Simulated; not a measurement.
# CaSe: a failed or faulty run and its cure

System: CaSe (I4/mmm, 4 atoms in the cell).
Method of run 1: DFT, PBE, plane waves, PAW, no spin polarisation.

The structure was made by a generator, so it may or may not be a known phase. The run did not end well. Text and figures count atoms from 1; the logs count them from 0 in places.

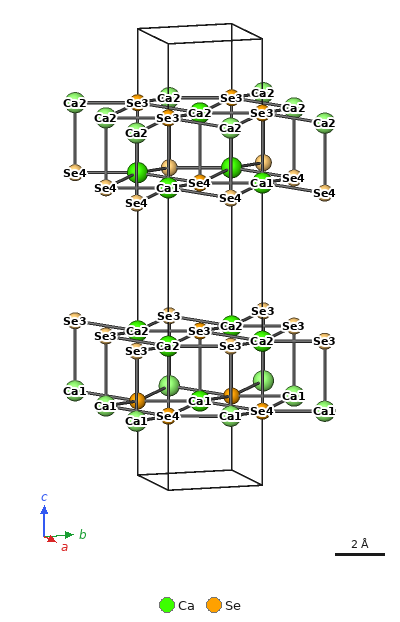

Figure 1. The input geometry (ball-and-stick view of the cell 2 times as large as that of the calculation, set on its symmetry axes, seen slightly off an axis; neighbours outside the cell are drawn fainter; atoms are numbered from 1 in the order of the input). An atom can appear more than once, as a periodic image.

Input file, run 1:
```yaml
crystal:
  lattice:
    - [-2.0598065267, 2.0598065267, 9.4125997951]
    - [2.0598065267, -2.0598065267, 9.4125997951]
    - [2.0598065267, 2.0598065267, -9.4125997951]
  atoms:
    - { symbol: Ca, position: [0.6773289681, 0.6773289681, 0.0] }
    - { symbol: Ca, position: [0.3226710319, 0.3226710319, 0.0] }
    - { symbol: Se, position: [0.8340789116, 0.8340789116, 0.0] }
    - { symbol: Se, position: [0.1659210884, 0.1659210884, 0.0] }
basis:
  ecutwfc: 420
kpoints:
  mp_grid: { grid: [10, 10, 10] }
hamiltonian:
  xc: pbe
scf:
  occupations: { method: gaussian, width: 0.02 }
  max_iter: 1
output:
  forces: true
  eigenvalues: true
  stress: true
relax:
  adjacent_minimum: "off"
  f_tol: 0.01
  max_steps: 80
  cell: { stress_tol: 0.05 }
```

Launched with:
```bash
dft run input.yaml --threads 1 --pin off --max-ram 2560MiB --backend cpu --events-out ev --progress --plain --runs-dir out
```

Hardware: 1 thread of Intel Xeon @ 2.70GHz, 189 GiB of memory available, shared host.

Output, shortened to warnings, some set-up lines, iterations and results (run 1):
```
Error: did not converge after 1 iterations: dr2 = 5.62e-3 (threshold 1.00e-7), under the density mixer `msr1`, which `scf.mixing.algorithm: auto` chose by the deck's other keys (type `scf.mixing.algorithm: msr1` to keep it); raise `scf.max_iter`, which need not help a stalled SCF, or adjust the mixing (`scf.mixing`) or, under a smearing, its width (`scf.occupations.width`, in either direction: …
Basis set: ecut = 420 eV, 3123 PW (Γ), FFT grids on a1+a3, a2+a3, a3, exchange–correlation on 60×60×144 points (8 copies of the dense FFT grid, shifted against one another)
Symmetry: 16 space group operations
k-points: 102 of 1000
Initial density: superposition of atomic densities (neutral atoms: chi_scale 0, normalization atom), corrected by the library's trained network
[...]
SCF iter   1: F=—  HF=-14579.268242 eV  |F-HF|=—  |Δ(HF+E_count)|=         —  Δρ=9.67e-4  dr2=5.62e-3  ethr=1.77e-3  ⟨swp⟩=5.7  Hψ=35506  notcnv=0
preconditioner: auto → Resta (q_TF=auto, 2.263 Å⁻¹)  ε∞=3.1  [insulator: Δε(μ)=2.396 eV  Ē_g=8.071 eV  σ=0.020 eV  W_gap=1.00  n_scr=42 (ndim 8)  ℏωp=11.8 eV  f_vac=0.333  D(μ)=0.00/eV (n_scr^D=0)  ε∞_Penn≈3.1  vacuum switching on, ρ_ref=4.7e-3 e/Å³]
[...]
```

What went wrong, and how is the input to be mended?

Answer. A setting was made wrong on purpose: too few SCF iterations. The cap is below what the field needs. The run did not converge: “did not converge after 1 iterations: dr2 = 5.62e-3 (threshold 1.00e-7), under the density mixer `msr1`, which `scf.mixing.algorithm: auto` chose by the deck's other keys (type `scf.mixing.algorithm: msr1` to keep it) …” Its last values are not results.

A run of the same system that converges differs from this input as follows (lines with − go, lines with + come):
```diff
-  max_iter: 1
```

Output, shortened to warnings, some set-up lines, iterations and results (run 2):
```
Basis set: ecut = 420 eV, 3123 PW (Γ), FFT grids on a1+a3, a2+a3, a3, exchange–correlation on 60×60×144 points (8 copies of the dense FFT grid, shifted against one another)
Symmetry: 16 space group operations
k-points: 102 of 1000
Initial density: superposition of atomic densities (neutral atoms: chi_scale 0, normalization atom), corrected by the library's trained network
[...]
SCF iter   1: F=—  HF=-14579.268417 eV  |F-HF|=—  |Δ(HF+E_count)|=         —  Δρ=9.84e-4  dr2=7.15e-3  ethr=1.77e-3  ⟨swp⟩=9.3  Hψ=17400  notcnv=0
SCF iter   2: F=—  HF=-14579.267273 eV  |F-HF|=—  |Δ(HF+E_count)|=   1.14e-3  Δρ=6.06e-4  dr2=1.28e-3  ethr=1.37e-5  ⟨swp⟩=2.6  Hψ=5254  notcnv=0  defer=130
SCF iter   3: F=—  HF=-14579.267011 eV  |F-HF|=—  |Δ(HF+E_count)|=   2.62e-4  Δρ=2.62e-4  dr2=2.38e-4  ethr=2.46e-6  ⟨swp⟩=2.4  Hψ=4773  notcnv=0  defer=130
SCF iter   4: F=—  HF=-14579.267044 eV  |F-HF|=—  |Δ(HF+E_count)|=   3.36e-5  Δρ=1.08e-4  dr2=3.91e-5  ethr=4.57e-7  ⟨swp⟩=2.0  Hψ=6096  notcnv=0  defer=130
SCF iter   5: F=—  HF=-14579.267105 eV  |F-HF|=—  |Δ(HF+E_count)|=   6.07e-5  Δρ=3.95e-5  dr2=3.44e-6  ethr=7.51e-8  ⟨swp⟩=2.0  Hψ=4055  notcnv=0  defer=130
[... 5 lines ...]
SCF iter   2: F=—  HF=-14579.267113 eV  |F-HF|=—  |Δ(HF+E_count)|=   4.46e-6  Δρ=9.89e-7  dr2=1.92e-9  ethr=9.81e-12  ⟨swp⟩=4.2  Hψ=8954  notcnv=0
SCF iter   3: F=—  HF=-14579.267113 eV  |F-HF|=—  |Δ(HF+E_count)|=   2.16e-9  Δρ=3.78e-7  dr2=3.44e-10  ethr=3.68e-12  ⟨swp⟩=2.0  Hψ=3876  notcnv=0
SCF iter   4: F=-14579.267113 eV  HF=-14579.267113 eV  |F-HF|=7.28e-12  |Δ(HF+E_count)|=  3.40e-10  Δρ=1.13e-7  dr2=3.22e-11  ethr=1.00e-12  ⟨swp⟩=3.6  Hψ=13552  notcnv=0
SCF 2 converged in 4 iterations: F = -14579.267113 eV  dr2 = 3.22e-11
relax step   2: F+E_penalty+E_count = -14579.26711332 eV  Δ(F+E_penalty+E_count) = -2.792e-9 eV  max|allowed force component| = 1.601e-3 eV/Å  Δτ_max = 0.0000 Å  P = +0.010 …
basis re-selected at this cell: Δ(F+E_penalty+E_count) = -2.792e-9 eV, ΔP = +0.000 GPa vs the last step (what re-selecting the basis moved, of the pressure what is left beyond the Pulay correction that the steps carried, after the strain that the cell walked since its last selection, with what the …
SCF converged after 4 iterations
Free energy (F): -14579.267113 eV
Harris-Foulkes:  -14579.267113 eV  (|F-HF|=7.28e-12)
Internal energy: -14579.267113 eV  (E = F + TS)
E sigma→0 (E₀):  -14579.267113 eV
Fermi energy:    3.998543 eV
--- Per-component energies (eV) ---
  E_band       = -1232.637160
  E_kinetic    = 795.684353
  E_local      = -10405.884114  (includes V_loc(G=0)·N_el)
  E_nonlocal   = -1066.187133
  E_hartree    = 4837.467374
  E_xc         = -485.456017
  E_vxc        = -542.058712  (∫ρ·V_xc dr)
  E_paw        = -5538.243909  (= ΣΔE_a)
  E_vpaw       = 310.874858  (= ΣTr[D̂ρ^β])
  E_aug_tail   = -0.001203  (compensation charges beyond the density's cutoff)
  E_ewald      = -2716.646464
  E_smearing   = -0.000000  (= −TS)
  E_closure    = -0.000000  (closes the sum)
  Σ components = -14579.267113   (vs F -14579.267113, Δ=0.00e0)
--- Forces (eV/Å), atoms counted from 1 ---
  atom   1  Ca     0.00000000     0.00000000     0.00020821
  atom   2  Ca     0.00000000     0.00000000    -0.00020821
  atom   3  Se    -0.00000000     0.00000000     0.00160103
  atom   4  Se    -0.00000000     0.00000000    -0.00160103
  max |Σ_I F_I| component: 6.51e-19 eV/Å
--- Stress (GPa, compression-positive) ---
       -0.001570       0.000000       0.000000
        0.000000      -0.001570      -0.000000
        0.000000      -0.000000       0.032929
  P = ⅓ Tr σ = 0.0099 GPa (0.099 kbar)
--- Relaxed structure (1 steps of the walk, 1 accepted, 1 SCFs on fresh bases) ---
  F+E_penalty+E_count = -14579.26711332 eV   max|allowed force component| = 1.601e-3 eV/Å   (the final SCF, on the basis selected at the relaxed cell)
  cell:  # Å, volume = 159.7432 Å³
    - [-2.0598065267, 2.0598065267, 9.4125997951]
    - [2.0598065267, -2.0598065267, 9.4125997951]
    - [2.0598065267, 2.0598065267, -9.4125997951]
  atoms:
    - { symbol: Ca, position: [0.6773289681000001, 0.6773289681000001, 0.0] }
    - { symbol: Ca, position: [0.3226710319, 0.3226710319, 0.0] }
    - { symbol: Se, position: [0.8340789116000001, 0.8340789116000001, 0.0] }
[...]
```

The two runs side by side:

| quantity | run 1 | run 2 |
| --- | --- | --- |
| outcome | not converged | converged |
| free energy per atom (eV) | – | −3644.8168 |
| gap on the mesh (eV) | – | 2.39 |
| pressure (GPa) | – | 0.01 |
| volume per atom (Å³) | – | 39.94 |
| largest force (eV/Å) | – | 0.002 |
| SCF iterations | – | 11 |
| irreducible k-points | – | 102 |
| wall time (shared host) | 13 s | 53 s |
